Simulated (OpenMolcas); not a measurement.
Run report: V⁴⁺, multiconfigurational calculation

System: V⁴⁺, among 4 point charges of −2 e at 2.04 Å, square (D4h), whose field is part of the energies.
Method: state-averaged CASSCF, active space 1 electron in the shell 3d, basis ANO-RCC-VDZP, DKH2 scalar Hamiltonian, spin-orbit coupling by RASSI with atomic mean-field integrals (OpenMolcas).

**Input file**
```
&GATEWAY
Coord
1

V 0.0 0.0 0.0
Basis=ANO-RCC-VDZP
Group=XYZ
NoMove
AngMom=0.0 0.0 0.0
AMFI
XField
2 Angstrom 0
2.040000 0.000000 0.000000 -2.000000
0.000000 2.040000 0.000000 -2.000000
&SEWARD
&RASSCF
FileOrb=start.orb
Symmetry=1
Spin=2
nActEl=1 0 0
Inactive=3 6
Ras2=5 0
CIRoot=5 5 1
SDav=5
CIMx=300
Iter=120 100
PrWF=0.3
OrbListing=Nothing
MaxOrb=0
>>> COPY $Project.JobIph JOB001
&RASSI
NrOfJobIphs=1 5
1 2 3 4 5
IphNames
JOB001
EJob
SpinOrbit
DIPRint=1.0
SOCoupling=1000.0
Subsets=2
Property=9
'ANGMOM' 1 'ANGMOM' 2 'ANGMOM' 3 'MLTPL  1' 1 'MLTPL  1' 2 'MLTPL  1' 3
'AMFI' 1 'AMFI' 2 'AMFI' 3
SOProperty=3
'ANGMOM' 1 'ANGMOM' 2 'ANGMOM' 3
```

The file start.orb holds starting orbitals from an earlier step. A driver script formed the levels outside the program, from RASSI's spin-orbit matrix and the active-space energies, averaged over the components of each term or state.

Launched with:
```bash
OMP_NUM_THREADS=1 MOLCAS_MEM=1689 MOLCAS_PROJECT=a pymolcas a.inp > a.log  # once for each step of the input, in one work folder
```

**Log (extracts)**
```
--- SEWARD ---
Basis set label: V.ANO-RCC...5S4P2D1F.

      Electronic valence basis set:
      ------------------
      Associated Effective Charge  23.000000 au
      Associated Actual Charge     23.000000 au
      Nuclear Model: Point charge

      Shell  nPrim  nBasis  Cartesian Spherical Contaminant
         s      21       5        X
         p      15       4        X
         d      10       2                 X
         f       6       1                 X
                  Relativistic Douglas-Kroll-Hess integrals:
                    - DKH order of Hamiltonian: 2
                    - DKH order of Properties : 0
                  Atomic mean-field integrals
--- RASSCF ---
Wave function specifications:
      -----------------------------

      Number of closed shell electrons          18
      Number of electrons in active shells       1
      Max number of holes in RAS1 space          0
      Max nr of electrons in RAS3 space          0
      Number of inactive orbitals                9
      Number of active orbitals                  5
      Number of secondary orbitals              20
      Spin quantum number                      0.5
      State symmetry                             1
Orbital specifications:
      -----------------------

      Symmetry species                           1   2
                                                ag  au
      Frozen orbitals                            0   0
      Inactive orbitals                          3   6
      Active orbitals                            5   0
      RAS1 orbitals                              0   0
      RAS2 orbitals                              5   0
      RAS3 orbitals                              0   0
      Secondary orbitals                         7  13
      Deleted orbitals                           0   0
      Number of basis functions                 15  19
      Number of CSFs                             5
      Number of root(s) required                 5
      Iter CI   SX   CI       RASSCF       Energy    max ROT     max BLB   max BLB  Level Ln srch  Step   QN
          iter iter root      energy       change     param      element    value   shift minimum  type update
 Nr of preliminary CI iterations:   1
        1   1    8    0  -952.71306061    0.00E+00   3.34E-01*   5  11 2 -5.50E-01*  0.10   0.00    SX    NO
        2   1    7    0  -952.98882298   -2.76E-01* -3.13E-02    6  12 2  8.01E-02*  0.24   0.00    SX    NO
        3   1    6    0  -952.99118752   -2.36E-03* -9.94E-03    5   8 2  5.79E-03*  0.22   0.00    SX    NO
        4   1    5    0  -952.99124887   -6.14E-05*  4.11E-03    6  12 2  2.21E-03*  0.22   0.00    SX    NO
        5   1    5    0  -952.99125178   -2.91E-06* -1.59E-03    5  11 2 -2.99E-04*  0.22   0.72    QN   YES
        6   1    5    0  -952.99125246   -6.83E-07* -3.93E-04    4  10 2 -1.21E-04*  0.22   0.91    QN   YES
        7   1    5    0  -952.99125249   -2.74E-08*  6.61E-05    6  12 2  5.55E-05   0.22   0.79    QN   YES
        8   1    4    0  -952.99125249   -2.69E-09   4.15E-06    6  12 2  4.98E-06   0.22   1.00    QN   YES
      Convergence after  8 iterations
        9   1    4    0  -952.99125249   -1.15E-11   4.15E-06    6  12 2  6.88E-07   0.22   1.00    QN   YES
      Natural orbitals and occupation numbers for root  1
      sym 1:  -0.000000   0.000000   1.000000  -0.000000   0.000000
      Natural orbitals and occupation numbers for root  2
      sym 1:   0.000000   1.000000  -0.000000   0.000000   0.000000
      Natural orbitals and occupation numbers for root  3
      sym 1:   1.000000   0.000000  -0.000000   0.000000   0.000000
::    RASSCF root number  1 Total energy:   -953.01548548
::    RASSCF root number  2 Total energy:   -953.00664674
::    RASSCF root number  3 Total energy:   -953.00664674
::    RASSCF root number  4 Total energy:   -952.97171485
::    RASSCF root number  5 Total energy:   -952.95576864
--- RASSI ---
SPIN-FREE ENERGIES:
  (Shifted by EMIN (a.u.) =       -953.0154854823)

 SF State       Relative EMIN(au)   Rel lowest level(eV)    D:o, cm**(-1)      L_eff

     1             0.0000000000        0.0000000000              0.0000         2.0
     2             0.0088387424        0.2405144333           1939.8797         2.0
     3             0.0088387424        0.2405144333           1939.8797         2.0
     4             0.0437706305        1.1910595318           9606.5430         2.0
     5             0.0597168417        1.6249780457          13106.3318         2.0
     Dipole printing threshold changed to   1.00000000E+00
Eigenvalues of complex Hamiltonian:
   -----------------------------------
  (Shifted by EMIN (a.u.) =       -953.0154854823)

 SO State       Relative EMIN(au)   Rel lowest level(eV)    D:o, cm**(-1)     J-value

     1            -0.0001989702        0.0000000000              0.0000         1.9
     2            -0.0001989702        0.0000000000              0.0000         1.9
     3             0.0085031738        0.2367974012           1909.8998         2.0
     4             0.0085031738        0.2367974012           1909.8998         2.0
     5             0.0093438006        0.2596720217           2094.3961         1.9
     6             0.0093438006        0.2596720217           2094.3961         1.9
     7             0.0437143733        1.1949429511           9637.8649         1.2
     8             0.0437143733        1.1949429511           9637.8649         1.2
     9             0.0598025795        1.6327253438          13168.8180         1.2
    10             0.0598025795        1.6327253438          13168.8180         1.2
Weights of the five most important spin-orbit-free states for each spin-orbit state.

 SO State  Total energy (au)           Spin-free states, spin, and weights
 -------------------------------------------------------------------------------------------------------
    1        -0.000199       1 0.5  0.9771    2 0.5  0.0114    3 0.5  0.0114    4 0.5  0.0000    5 0.5  0.0000
    2        -0.000199       1 0.5  0.9771    2 0.5  0.0114    3 0.5  0.0114    5 0.5  0.0000    4 0.5  0.0000
    3         0.008503       3 0.5  0.4886    2 0.5  0.4886    1 0.5  0.0229    4 0.5  0.0000    5 0.5  0.0000
    4         0.008503       3 0.5  0.4886    2 0.5  0.4886    1 0.5  0.0229    4 0.5  0.0000    5 0.5  0.0000
    5         0.009344       2 0.5  0.4996    3 0.5  0.4996    4 0.5  0.0005    5 0.5  0.0002    1 0.5  0.0000
    6         0.009344       2 0.5  0.4996    3 0.5  0.4996    4 0.5  0.0005    5 0.5  0.0002    1 0.5  0.0000
    7         0.043714       4 0.5  0.9949    5 0.5  0.0045    2 0.5  0.0003    3 0.5  0.0003    1 0.5  0.0000
    8         0.043714       4 0.5  0.9949    5 0.5  0.0045    3 0.5  0.0003    2 0.5  0.0003    1 0.5  0.0000
    9         0.059803       5 0.5  0.9952    4 0.5  0.0046    3 0.5  0.0001    2 0.5  0.0001    1 0.5  0.0000
   10         0.059803       5 0.5  0.9952    4 0.5  0.0046    2 0.5  0.0001    3 0.5  0.0001    1 0.5  0.0000
 -------------------------------------------------------------------------------------------------------
```

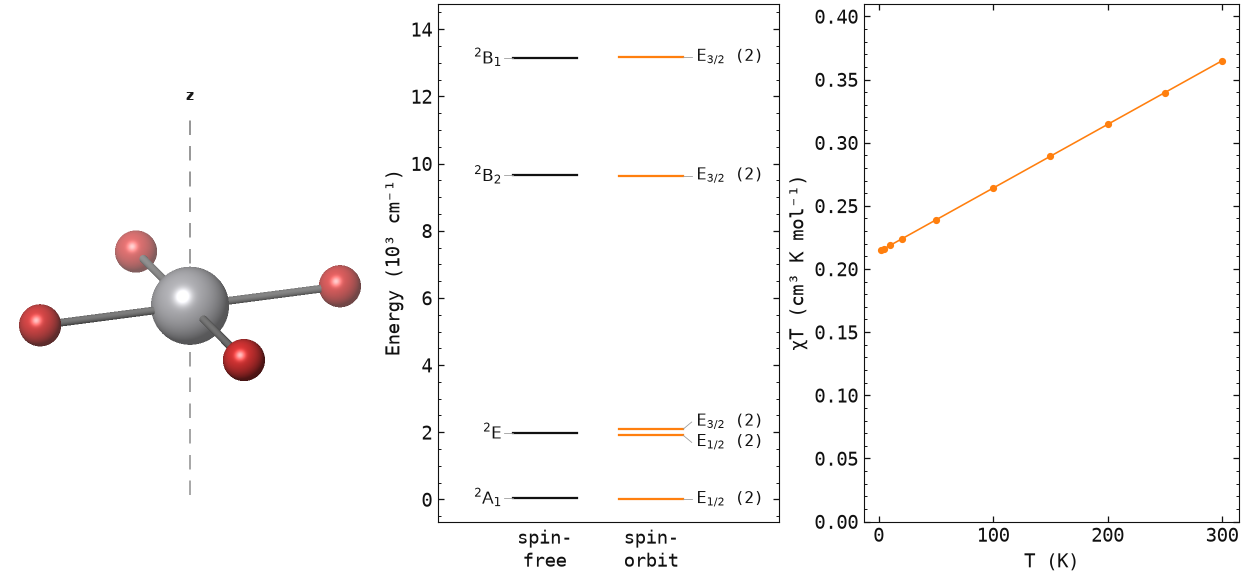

V⁴⁺ (3d) among 4 point charges of −2 e at 2.04 Å, arranged as: square (D4h), with its levels and susceptibility. Labels give the representation in O, Td, D4 or D3 as the site allows (double group for half-integer spin) where it could be assigned and, in brackets, the degeneracy; spin-free states, where drawn, share the zero of the spin-orbit levels. Powder susceptibility by Van Vleck's formula. The ground level is E₁/₂, a Kramers doublet, 100 % from states of spin multiplicity 2. Its principal g values are 1.23, 1.23 and 1.96. The next level lies at 1,910 cm⁻¹ (E₁/₂). The lowest spin-free state is ²A₁, from the free-ion D term; of the same spin there follow at 1,940 cm⁻¹ (²E), 9,610 cm⁻¹ (²B₂) and 13,100 cm⁻¹ (²B₁) above it. χT is 0.215 cm³ K mol⁻¹ at 2 K and 0.365 at 300 K, an effective moment of 1.71 μB.

**Results in brief**

| quantity | value |
| --- | --- |
| outcome | converged |
| energy of the lowest spin-free term | −953.01549 hartree |
| energy of the lowest spin-orbit level | −953.01568 hartree |
| largest spread among components of a term | 0.0 cm⁻¹ |
| hardware | 1 thread of Arm Neoverse V1, 24 GiB of memory available, shared host |
| wall time | 1.5 s |

**Remarks**

Limits: point charges lack covalency, field too small at true ligand charges.
